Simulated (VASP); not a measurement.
# MgRe2: convergence with the speed settings and SCF threshold, part 5 of 5

A convergence test on MgRe2: the speed settings and SCF threshold. The atoms are off their equilibrium sites, so that forces can be compared too. The series runs use PBE, on a cell relaxed with PBE. The cell is invented: it takes the structure of a Materials Project entry for MgPt2 (space group 189 there), with some of its atoms replaced by other elements, volume scaled by an estimate. It may not be a known or stable phase.

VASP 6.6.1; PBE; plane waves and PAW (Re, Mg); invented cell.

Still holding for the runs below: The k-mesh is coarse for a metal.

So far. Step 19 (SCF threshold: EDIFF = 0.001): Against the run before the energy moves by +0.03 meV an atom and the pressure by +0.39 GPa, after 12 cycles in 15 s. Step 20 (SCF threshold: EDIFF = 1E-04): Against the run before the energy stays within 0.01 meV an atom; the pressure moves by +0.14 GPa, after 13 cycles in 16 s.

### 21. SCF threshold: EDIFF = 1E-05

INCAR

```
SYSTEM = MgRe2
PREC = Accurate
ENCUT = 400
EDIFF = 1E-05
NELM = 100
ISMEAR = -1
SIGMA = 0.05
LREAL = .FALSE.
ALGO = Normal
GGA = PE
NBANDS = 22
LORBIT = 11
LWAVE = .FALSE.
LCHARG = .FALSE.
KPAR = 8
ISIF = 2
```

POSCAR

```
MgRe2
1.0
    4.8419772759      0.0000000000      0.0000000000
   -2.4209886380      4.1932748559      0.0000000000
    0.0000000000      0.0000000000      4.5511112812
Re Mg
4 2
Direct
    0.0111840000      0.0025850000      0.5014840000
    0.0032850000      0.3363670000      0.0052090000
    0.3389800000      0.0148830000     -0.0059470000
    0.6716650000      0.6627630000      0.0009430000
    0.3237780000      0.6646010000      0.4976600000
    0.6572690000      0.3349240000      0.5075170000
```

KPOINTS

```
Automatic mesh
0
Gamma
5 5 4
0 0 0
```

Potentials, in the order of the species: Re and Mg (PBE family, release 64).

On the command line:

```console
> mpirun -np 8 vasp_std
```

The log of the run:

```text
[... set-up lines as in an earlier step ...]
 entering main loop
       N       E                     dE             d eps       ncg     rms          rms(c)
[... 12 cycles as in an earlier step ...]
DAV:  13    -0.505871208253E+02    0.76117E-05   -0.91786E-05  2776   0.258E-01
   1 F= -.50587121E+02 E0= -.50572880E+02  d E =-.284811E-01
```

The job ended after 16 s (8 MPI ranks of AMD EPYC 7R43, shared host; peak memory 1.6 GiB; 2.1 min of CPU time).

OUTCAR, selected parts (step 21):

```text
  Total       -0.0716191     -0.0122447      0.1836902      0.1960143      0.1236793     -0.3166878
  in kB       -1.2417834     -0.2123069      3.1849537      3.3986365      2.1444401     -5.4909609
  external PRESSURE =       0.5769545 kB  Pullay stress =       0.0000000 kB

 POSITION                                       TOTAL-FORCE (eV/Angst)
 -----------------------------------------------------------------------------------
      0.04789      0.01084      2.28231        -0.912400     -0.069328     -0.045289
     -0.79843      1.41048      0.02371         0.029491     -0.197007     -0.143607
      1.60530      0.06241      4.52405         0.057823     -0.569624      0.404424
      1.64764      2.77915      0.00429        -0.195870      0.569064      0.095364
     -0.04127      2.78685      2.26491         0.405998      0.230706      0.106673
      2.37163      1.40443      2.30977         0.614959      0.036189     -0.417565
 -----------------------------------------------------------------------------------
    total drift:                               -0.000252      0.000277     -0.000262

  FREE ENERGIE OF THE ION-ELECTRON SYSTEM (eV)
  ---------------------------------------------------
  free  energy   TOTEN  =       -50.5871208253 eV

  energy  without entropy=      -50.5586397018  energy(sigma->0) =      -50.57288026

[... 2 parts as in an earlier step ...]

[... 1 further part left out ...]
[key lines of the parts left out:]
E-fermi :   6.3767
```

Against the run before the energy moves by -0.01 meV an atom and the pressure by +0.04 GPa, after 13 cycles in 16 s.

### 22. SCF threshold: EDIFF = 1E-06

Changes to INCAR since step 21:

```diff
@@ -3,3 +3,3 @@
 ENCUT = 400
-EDIFF = 1E-05
+EDIFF = 1E-06
 NELM = 100
```

POSCAR is that of step 21.

KPOINTS is that of step 21.

On the command line:

```console
> mpirun -np 8 vasp_std
```

The log of the run:

```text
[... set-up lines as in an earlier step ...]
 entering main loop
       N       E                     dE             d eps       ncg     rms          rms(c)
[... 15 cycles as in an earlier step ...]
   1 F= -.50587126E+02 E0= -.50572915E+02  d E =-.284222E-01
```

Elapsed: 18 s, on 8 MPI ranks; peak memory 1.5 GiB.

Parts of OUTCAR (step 22):

```text
[... 6 parts as in an earlier step ...]

[... 1 further part left out ...]
[key lines of the parts left out:]
E-fermi :   6.3766
```

Against the run before the energy moves by -0.01 meV an atom and the pressure by -0.06 GPa, after 15 cycles in 18 s.

### 23. SCF threshold: EDIFF = 1E-08

Changes to INCAR since step 22:

```diff
@@ -3,3 +3,3 @@
 ENCUT = 400
-EDIFF = 1E-06
+EDIFF = 1E-08
 NELM = 100
```

POSCAR is that of step 22.

KPOINTS is that of step 22.

On the command line:

```console
> mpirun -np 8 vasp_std
```

The log of the run:

```text
[... set-up lines as in an earlier step ...]
 entering main loop
       N       E                     dE             d eps       ncg     rms          rms(c)
[... 13 cycles as in an earlier step ...]
DAV:  14    -0.505871275207E+02    0.92276E-06   -0.19075E-05  4304   0.882E-02    0.161E-02
DAV:  15    -0.505871268527E+02    0.66797E-06   -0.42017E-06  4336   0.506E-02    0.809E-03
DAV:  16    -0.505871272800E+02   -0.42736E-06   -0.13888E-06  4312   0.247E-02    0.423E-03
DAV:  17    -0.505871271620E+02    0.11801E-06   -0.10145E-07  2560   0.702E-03    0.172E-03
DAV:  18    -0.505871271295E+02    0.32489E-07   -0.50409E-08  2448   0.422E-03    0.820E-04
DAV:  19    -0.505871271207E+02    0.88289E-08   -0.26598E-08  2264   0.330E-03
   1 F= -.50587127E+02 E0= -.50572922E+02  d E =-.284106E-01
```

Run time: 23 s. Hardware: 8 MPI ranks; peak memory 1.5 GiB; 2.9 min of CPU time.

OUTCAR, selected parts (step 23):

```text
  Total       -0.0985985     -0.0365069      0.1427204      0.1958388      0.1235019     -0.3168926
  in kB       -1.7095726     -0.6329823      2.4745885      3.3955950      2.1413641     -5.4945128
  external PRESSURE =       0.0440112 kB  Pullay stress =       0.0000000 kB

 POSITION                                       TOTAL-FORCE (eV/Angst)
 -----------------------------------------------------------------------------------
      0.04789      0.01084      2.28231        -0.912876     -0.069498     -0.045608
     -0.79843      1.41048      0.02371         0.028750     -0.196250     -0.143168
      1.60530      0.06241      4.52405         0.059764     -0.570831      0.404434
      1.64764      2.77915      0.00429        -0.196799      0.569798      0.095575
     -0.04127      2.78685      2.26491         0.405801      0.230474      0.106631
      2.37163      1.40443      2.30977         0.615360      0.036306     -0.417864
 -----------------------------------------------------------------------------------
    total drift:                                0.000101      0.000037      0.000007

  FREE ENERGIE OF THE ION-ELECTRON SYSTEM (eV)
  ---------------------------------------------------
  free  energy   TOTEN  =       -50.5871271207 eV

  energy  without entropy=      -50.5587165043  energy(sigma->0) =      -50.57292181

[... 2 parts as in an earlier step ...]

[... 1 further part left out ...]
[key lines of the parts left out:]
E-fermi :   6.3766
```

Against the run before the energy stays within 0.01 meV an atom and the pressure within 0.01 GPa, after 19 cycles in 23 s.

### 24. The SCF threshold series as a table

This step: convergence of PBE results with the threshold; plane waves and PAW; invented cell (VASP 6.6.1).

Derived from the runs above.

Differences are taken from the run with EDIFF = 1E-08. Results of the series, by row:

```
      setting     status  energy less the reference (meV/atom)  pressure (GPa)  largest force difference (meV/Å)  SCF cycles  wall time (s)
 EDIFF = 0.01  converged                              -0.01081         -0.5113                             43.08          10           13.4
EDIFF = 0.001  converged                               0.02032         -0.1256                             6.708          12           14.6
EDIFF = 1E-04  converged                               0.01668         0.01568                             9.722          13             16
EDIFF = 1E-05  converged                              0.006925          0.0577                             1.941          13           16.2
EDIFF = 1E-06  converged                               0.00115        0.001279                             1.472          15           18.2
EDIFF = 1E-08  converged                                     0        0.004401                                 0          19             23
```

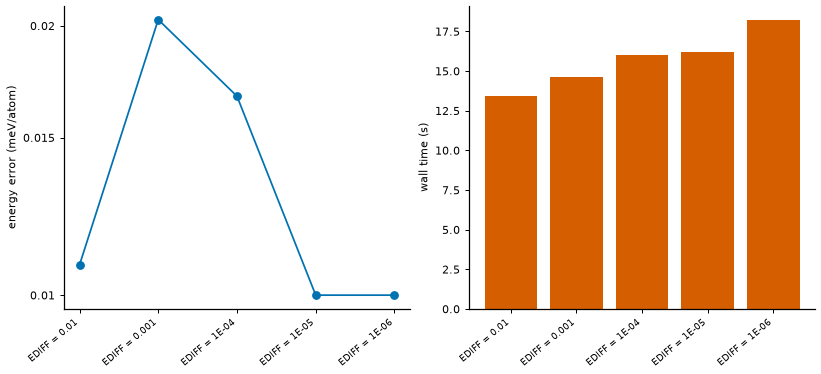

The energy error in size, against the reference run (errors under 0.01 are drawn at 0.01), and the wall time by setting.

### 25. Results

```
fastest of the speed settings                                                 : PREC = Normal (12 s)
slowest of the speed settings                                                 : LREAL = Auto (31 s)
spread of the pressure over the speed settings                                : 0.0135 GPa
spread of the energy over the speed settings                                  : 0.0534 meV/atom
SCF threshold from which the energy stays within 10 meV/atom of the reference : EDIFF = 0.01
SCF threshold from which the energy stays within 1 meV/atom of the reference  : EDIFF = 0.01
SCF threshold from which the pressure stays within 0.2 GPa of the reference   : EDIFF = 0.001
spread of the pressure over the SCF threshold                                 : 0.569 GPa
spread of the energy over the SCF threshold                                   : 0.0311 meV/atom
```

All speed settings that converged agree within 0.05 meV an atom. No setting beats the 12 s of PREC = Normal by a fifth or more; the slowest converged run is LREAL = Auto, at 31 s. On a shared host such times are rough. From EDIFF = 0.01 on, the energy stays within 1 meV an atom of the reference, at 58 % of its time. The pressure holds within 0.2 GPa from EDIFF = 0.001 on. The loosest stop saves 9 of 19 cycles and costs -0.0 meV an atom, -0.52 GPa, 43.1 meV/Å in forces.

[Lines on the potential files, build, host, timing and source positions are cut from VASP's logs without a mark.]

[Logs are printed without paths, hosts, clocks, repeated set-up lines and the standing remarks that a program may print on its own settings, such as how far it seeks lower states.]

[Hosts, paths, dates, database ids (printed as entryN), source tags and the programs' standing remarks are cut or masked in the printed files.]

[A measured line is paired with the nearest computed mode of its activity, which favours agreement.]

[In band tables of VASP the shares of atoms and orbitals are scaled to a sum of 1 inside the atoms' spheres.]
